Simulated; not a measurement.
## Single-point calculation, with input and output: Li7NbO6

System: Li7NbO6 (14 atoms in the cell).
Method: DFT r2SCAN, scalar-relativistic, plane waves, PAW, no spin polarisation.

The structure derives from a Materials Project entry. It belongs to a series of runs on one base structure; here: the database's cell and atoms. Figures and captions count atoms from 1; the log counts them from 0 in places.

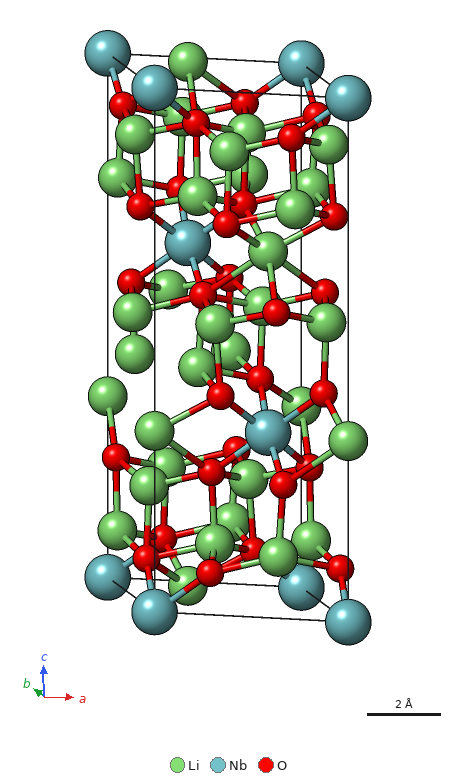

The structure (ball-and-stick view of the cell 3 times as large as that of the calculation, set on its symmetry axes, seen slightly off an axis). An atom can appear more than once, as a periodic image.

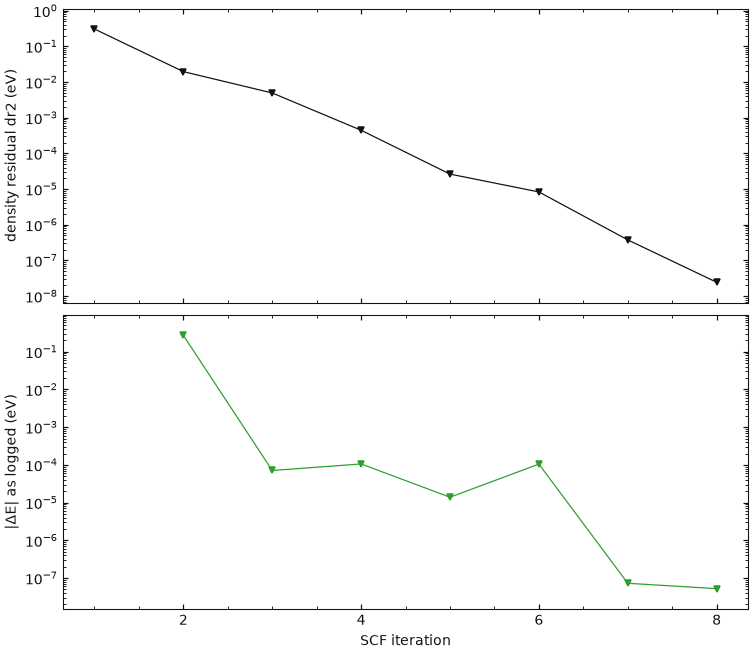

Convergence of the self-consistent field: density residual dr2 and size of the energy change against the SCF iteration. The residual falls at every step.

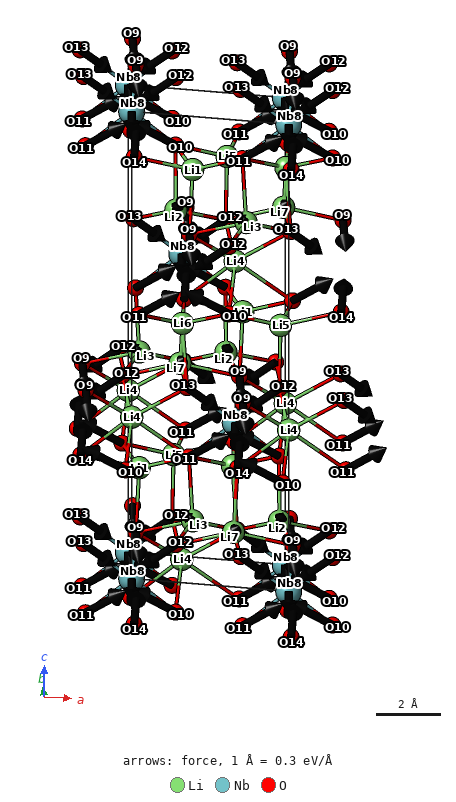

Forces on the atoms as black arrows (ball-and-stick view of the cell 3 times as large as that of the calculation, set on its symmetry axes, seen at an oblique angle; bonded neighbours outside the cell are drawn too; atoms are numbered from 1 in the order of the input). The largest act on O10, O11, O14 (0.53 eV/Å); O9, O12, O13 (0.44 eV/Å); Nb8 (0.23 eV/Å). The geometry is not a stationary point of this energy.

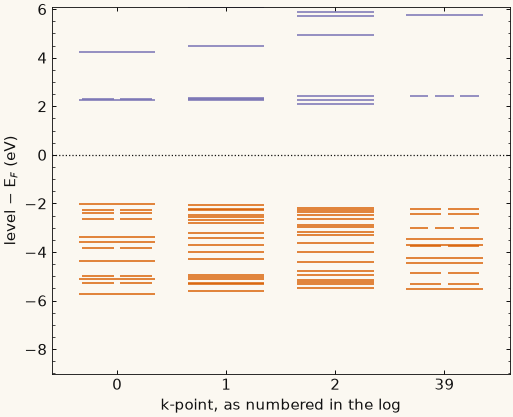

Kohn–Sham levels near the Fermi level (dotted) at the few k-points that the log prints; levels within 0.02 eV of each other stand side by side. Among these points the highest filled and lowest empty levels are 4.11 eV apart; the gap on the full mesh, 4.03 eV, has an edge at a point that isn't printed.

The input and output of the run follow.

## Input file
```yaml
crystal:
  lattice:
    - [2.8051687724, 1.6195649459, 4.9247496334]
    - [-2.8051687724, 1.6195649459, 4.9247496334]
    - [0.0, -3.2391298917, 4.9247496334]
  atoms:
    - { symbol: Li, position: [0.49343, 0.725532, 0.123747] }
    - { symbol: Li, position: [0.235601, 0.931483, 0.489276] }
    - { symbol: Li, position: [0.931483, 0.489276, 0.235601] }
    - { symbol: Li, position: [0.654626, 0.654626, 0.654626] }
    - { symbol: Li, position: [0.123747, 0.49343, 0.725532] }
    - { symbol: Li, position: [0.725532, 0.123747, 0.49343] }
    - { symbol: Li, position: [0.489276, 0.235601, 0.931483] }
    - { symbol: Nb, position: [0.000212, 0.000212, 0.000212] }
    - { symbol: O, position: [0.639337, 0.884243, 0.230797] }
    - { symbol: O, position: [0.071598, 0.795317, 0.375719] }
    - { symbol: O, position: [0.795317, 0.375719, 0.071598] }
    - { symbol: O, position: [0.230797, 0.639337, 0.884243] }
    - { symbol: O, position: [0.884243, 0.230797, 0.639337] }
    - { symbol: O, position: [0.375719, 0.071598, 0.795317] }
basis:
  ecutwfc: 500
kpoints:
  mp_grid: { grid: [6, 6, 6] }
hamiltonian:
  xc: r2scan
scf:
  occupations: { method: gaussian, width: 0.02 }
output:
  forces: true
  stress: true
  eigenvalues: true
  populations: true
```

Launch command:
```bash
dft run input.yaml --threads 4 --pin off --max-ram 10240MiB --backend cpu --events-out ev --progress --plain --runs-dir out
```

## Output
```
Engine: dft, x86_64-unknown-linux-gnu
Pseudopotentials: kind: paw
Pseudopotential: Li, paw, valence charge 3, recommended cutoff 500 eV (meta_gga), Li.paw
Pseudopotential: Nb, paw, valence charge 13, recommended cutoff 500 eV (meta_gga), Nb.paw
Pseudopotential: O, paw, valence charge 6, recommended cutoff 500 eV (meta_gga), O.paw
Functional definition: r2SCAN
  parameter k0 = 0.174
  parameter k1 = 0.065
  parameter a1 = 4.9479
  exchange = r2scan_x(k0 = k0, k1 = k1, a1 = a1)
  correlation = r2scan_c
Crystal: 14 atoms, lattice volume = 134.243 Å³
Basis set: ecut = 500 eV, 3371 PW (Γ), exchange–correlation on 180×180×180 points (64 copies of the dense FFT grid, shifted against one another)
Bands: 49, of which v1, the nominal top of the filled ones, is band 35 counted from 1 (34 counted from 0)
Symmetry: 3 space group operations
Space group: R3 (ITA 146), of the structure as read, at distance tolerance 5.1e-5 Å
k-points: 40 of 216 (time reversal used)
Non-local potential: Li, projectors of the file, l = 0: 3, l = 1: 2, l = 2: 1
Non-local potential: Nb, projectors of the file, l = 0: 3, l = 1: 2, l = 2: 2, l = 3: 1
Non-local potential: O, projectors of the file, l = 0: 2, l = 1: 2, l = 2: 1
PAW form: soft (Blöchl's): semilocal exchange-correlation on the pseudo side does not see the compensation charge
PAW frozen core: Nb, regenerated for the run's functional (the file was generated under x = pbe(κ = 0.804, μ = 0.2195149727645171), c = pbe(β = 0.06672455060314922))
PAW frozen core: O, regenerated for the run's functional (the file was generated under x = pbe(κ = 0.804, μ = 0.2195149727645171), c = pbe(β = 0.06672455060314922))
PAW one-centre angular grid: Li, 302 points (default); XC on 327 of its mesh's 2665 points in the sphere
PAW one-centre angular grid: Nb, 590 points (default); XC on 160 Gauss nodes
PAW one-centre angular grid: O, 302 points (default); XC on 160 Gauss nodes
Initial density: superposition of atomic densities (neutral atoms: chi_scale 0, normalization atom), corrected by the library's trained network
Initial wavefunctions: pseudopotential atomic-orbital guess
Functional: x = r2scan, c = r2scan; τ floored in thin density (d = 2e-4 eV/Å³)
SCF iter   1: F=—  HF=-9427.557601 eV  |F-HF|=—  |Δ(HF+E_count)|=         —  Δρ=1.19e-2  dr2=3.07e-1  dr2_τ=4.36e-1  ethr=1.77e-3  ⟨swp⟩=6.0  Hψ=7792  notcnv=0  defer=78
preconditioner: auto → Resta (q_TF=auto, 2.448 Å⁻¹)  ε∞=3.4  [insulator: Δε(μ)=4.382 eV  Ē_g=14.404 eV  σ=0.020 eV  W_gap=1.00  n_scr=26 (ndim 8)  ℏωp=22.2 eV  f_vac=0.036  D(μ)=0.00/eV (n_scr^D=0)  ε∞_Penn≈3.4]
SCF iter   2: F=—  HF=-9427.829566 eV  |F-HF|=—  |Δ(HF+E_count)|=   2.72e-1  Δρ=6.06e-3  dr2=1.96e-2  dr2_τ=1.84e-2  ethr=4.39e-4  ⟨swp⟩=2.1  Hψ=3527  notcnv=0  defer=259
SCF iter   3: F=—  HF=-9427.829494 eV  |F-HF|=—  |Δ(HF+E_count)|=   7.11e-5  Δρ=2.61e-3  dr2=4.94e-3  dr2_τ=4.10e-4  ethr=2.79e-5  ⟨swp⟩=2.0  Hψ=2708  notcnv=0  defer=259
SCF iter   4: F=—  HF=-9427.829389 eV  |F-HF|=—  |Δ(HF+E_count)|=   1.06e-4  Δρ=9.13e-4  dr2=4.45e-4  dr2_τ=1.03e-4  ethr=7.05e-6  ⟨swp⟩=2.6  Hψ=2786  notcnv=0  defer=259
SCF iter   5: F=—  HF=-9427.829375 eV  |F-HF|=—  |Δ(HF+E_count)|=   1.39e-5  Δρ=1.74e-4  dr2=2.63e-5  dr2_τ=3.59e-6  ethr=6.36e-7  ⟨swp⟩=2.4  Hψ=2540  notcnv=0  defer=259
SCF iter   6: F=—  HF=-9427.829480 eV  |F-HF|=—  |Δ(HF+E_count)|=   1.05e-4  Δρ=8.79e-5  dr2=8.31e-6  dr2_τ=1.26e-6  ethr=3.76e-8  ⟨swp⟩=2.1  Hψ=2507  notcnv=0  defer=259
SCF iter   7: F=—  HF=-9427.829480 eV  |F-HF|=—  |Δ(HF+E_count)|=   7.26e-8  Δρ=1.56e-5  dr2=3.76e-7  dr2_τ=2.87e-8  ethr=1.19e-8  ⟨swp⟩=2.0  Hψ=2415  notcnv=0  defer=259
SCF iter   8: F=-9427.829480 eV  HF=-9427.829480 eV  |F-HF|=3.43e-9  |Δ(HF+E_count)|=   5.24e-8  Δρ=3.61e-6  dr2=2.44e-8  dr2_τ=2.57e-9  ethr=1.43e-10  ⟨swp⟩=11.6  Hψ=9086  notcnv=0
SCF 1 converged in 8 iterations: F = -9427.829480 eV  dr2 = 2.44e-8
  greatest PAW one-centre occupation: 1.001 electrons in one spin orbital (limit 2), on the Nb atom at site 7 (counted from 0), in its partial waves of l = 0
SCF converged after 8 iterations
Free energy (F): -9427.829480 eV
Harris-Foulkes:  -9427.829480 eV  (|F-HF|=3.43e-9)
Internal energy: -9427.829480 eV  (E = F + TS)
E sigma→0 (E₀):  -9427.829480 eV
Fermi energy:    5.963057 eV
--- Per-component energies (eV) ---
  E_band       = -904.307481
  E_kinetic    = 1610.860343
  E_local      = -4282.601537  (includes V_loc(G=0)·N_el)
  E_nonlocal   = 164.642833
  E_hartree    = 1481.945079
  E_xc         = -690.563024
  E_vxc        = -987.145928  (∫ρ·V_xc dr)
  E_paw        = -4200.229838  (= ΣΔE_a)
  E_vpaw       = -437.780822  (= ΣTr[D̂ρ^β])
  E_aug_tail   = 0.005380  (compensation charges beyond the density's cutoff)
  E_vtau       = 63.820519  (kinetic-family band-sum trace: ∫τ·v_τ [+ j·A + Jᵃ·Aᵃ] dr)
  E_ewald      = -3511.504640
  E_core_change = -0.384076  (= ΣΔE_core)
  E_smearing   = -0.000000  (= −TS)
  E_closure    = -0.000000  (closes the sum)
  Σ components = -9427.829480   (vs F -9427.829480, Δ=0.00e0)
--- Forces (eV/Å), atoms counted from 1 ---
  atom   1  Li     0.03857519     0.08303141     0.01909725
  atom   2  Li    -0.00879442    -0.08942805    -0.06942351
  atom   3  Li    -0.07304975     0.05233021    -0.06942351
  atom   4  Li    -0.00000000    -0.00000000    -0.06928416
  atom   5  Li    -0.09119491    -0.00810861     0.01909725
  atom   6  Li     0.05261972    -0.07492280     0.01909725
  atom   7  Li     0.08184417     0.03709784    -0.06942351
  atom   8  Nb     0.00000000     0.00000000     0.23060629
  atom   9  O      0.19968118     0.30700224     0.24619263
  atom  10  O     -0.26314632     0.38215342    -0.24953287
  atom  11  O      0.46252773     0.03681469    -0.24953287
  atom  12  O     -0.36571233     0.01942785     0.24619263
  atom  13  O      0.16603115    -0.32643009     0.24619263
  atom  14  O     -0.19938141    -0.41896811    -0.24953287
  max |Σ_I F_I| component: 3.23e-4 eV/Å
--- Stress (GPa, compression-positive) ---
       -6.056283       0.000018      -0.000000
       -0.000018      -6.056283       0.000000
        0.000000       0.000000      -5.742333
  P = ⅓ Tr σ = -5.9516 GPa (-59.516 kbar)
--- Band table (eV; the first three rows and the last of 40) ---
  k-point 0: bands = ["-52.2617", "-40.6308", "-40.1583", "-40.1243", "-40.1243", "-39.9688", "-39.9650", "-39.9650", "-27.6190", "-27.6151", "-27.6151", "-13.2728", "-12.8963", "-12.8963", "-12.3769", "-12.3769", "-12.3342", "0.2504", "0.6753", "0.6753", "0.8641", "0.9912", "0.9912", "1.6037", "2.1252", "2.1252", "2.3934", "2.5798", "3.3256", "3.3256", "3.5696", "3.5696", "3.7025", "3.7025", "3.9474", "8.2109", "8.2789", "8.2789", "10.1909", "12.2436", "12.2436", "12.5820", "13.1172", "14.6143", "14.8503", "14.9798", "14.9798", "15.7663", "15.7663"]
  k-point 1: bands = ["-52.2617", "-40.6308", "-40.1565", "-40.1259", "-40.1250", "-39.9689", "-39.9653", "-39.9644", "-27.6191", "-27.6151", "-27.6151", "-13.2484", "-12.8985", "-12.8806", "-12.4104", "-12.3842", "-12.3380", "0.3441", "0.6357", "0.7029", "0.8680", "0.9458", "0.9985", "1.6970", "1.9728", "2.2359", "2.5519", "2.7517", "3.1565", "3.2906", "3.3912", "3.4965", "3.6878", "3.7163", "3.8905", "8.2070", "8.2478", "8.3068", "10.4353", "12.0434", "12.1494", "12.4204", "13.1707", "14.3462", "14.8577", "14.9817", "15.0808", "15.9583", "16.3033"]
  k-point 2: bands = ["-52.2617", "-40.6307", "-40.1519", "-40.1299", "-40.1261", "-39.9688", "-39.9661", "-39.9633", "-27.6192", "-27.6152", "-27.6151", "-13.1948", "-12.9006", "-12.8439", "-12.4886", "-12.4064", "-12.3392", "0.4740", "0.6413", "0.7230", "0.8236", "1.0149", "1.2008", "1.5439", "1.9657", "2.3549", "2.6844", "2.7912", "2.9961", "3.0893", "3.3430", "3.4869", "3.6332", "3.6778", "3.7902", "8.0622", "8.2447", "8.3947", "10.9113", "11.6987", "11.8632", "12.2970", "13.1348", "13.9837", "14.8704", "15.0940", "15.5021", "16.0757", "16.8120"]
  k-point 39: bands = ["-52.2617", "-40.6305", "-40.1591", "-40.1244", "-40.1244", "-39.9685", "-39.9650", "-39.9650", "-27.6187", "-27.6150", "-27.6150", "-13.1112", "-12.8677", "-12.8677", "-12.5400", "-12.4031", "-12.4031", "0.4351", "0.6665", "0.6665", "1.1047", "1.1047", "1.5140", "1.7159", "2.1989", "2.1989", "2.2533", "2.4925", "2.9536", "2.9718", "2.9718", "3.5315", "3.5315", "3.7243", "3.7243", "8.3945", "8.3945", "8.4069", "11.7093", "12.1094", "12.2002", "12.2002", "12.6068", "13.5093", "15.4025", "15.5054", "15.5054", "16.2257", "16.2257"]
--- Löwdin populations: 14 sites ---
  site symbol       q [e]
     0     Li      2.2453
     1     Li      2.2461
     2     Li      2.2461
     3     Li      2.2465
     4     Li      2.2453
     5     Li      2.2453
     6     Li      2.2461
     7     Nb     11.4925
     8      O      7.0498
     9      O      7.0099
    10      O      7.0099
    11      O      7.0498
    12      O      7.0498
    13      O      7.0099
  spilling = 0.008685 (of n_electrons = 70.000000)
```

## File populations.tsv
```
# site	symbol	l	j	q
# orbitals = lowdin
# n_electrons = 70.000000
# spilling = 0.008685
0	Li	0_1S	-	1.933398
0	Li	0_2S	-	0.311912
1	Li	0_1S	-	1.929977
1	Li	0_2S	-	0.316092
2	Li	0_1S	-	1.929977
2	Li	0_2S	-	0.316092
3	Li	0_1S	-	1.934607
3	Li	0_2S	-	0.311940
4	Li	0_1S	-	1.933398
4	Li	0_2S	-	0.311912
5	Li	0_1S	-	1.933398
5	Li	0_2S	-	0.311912
6	Li	0_1S	-	1.929977
6	Li	0_2S	-	0.316092
7	Nb	0_4S	-	1.890714
7	Nb	0_5S	-	0.457479
7	Nb	1_4P	-	5.981561
7	Nb	2_4D	-	3.162724
8	O	0_2S	-	1.782683
8	O	1_2P	-	5.267092
9	O	0_2S	-	1.780796
9	O	1_2P	-	5.229066
10	O	0_2S	-	1.780796
10	O	1_2P	-	5.229066
11	O	0_2S	-	1.782683
11	O	1_2P	-	5.267092
12	O	0_2S	-	1.782683
12	O	1_2P	-	5.267092
13	O	0_2S	-	1.780796
13	O	1_2P	-	5.229066
```

## Key numbers

| quantity | value |
| --- | --- |
| outcome | converged |
| space group (tolerance 0.01 Å) | R3 (146) |
| electrons treated | 70 |
| free energy | −9427.8295 eV |
| Fermi energy | 5.963 eV |
| gap on the k-point mesh | 4.03 eV |
| pressure | −5.95 GPa |
| largest force (length of the vector) | 0.527 eV/Å |
| hardware | 4 threads of Intel Xeon @ 2.50GHz (Skylake/Cascade Lake), 189 GiB of memory available, shared host |
| wall time | 32 s (CPU time 2 min) |
| peak memory | 0.91 GiB |

## Remarks

The cell is under a tension of 6.0 GPa at this level, so it is not at its equilibrium volume.
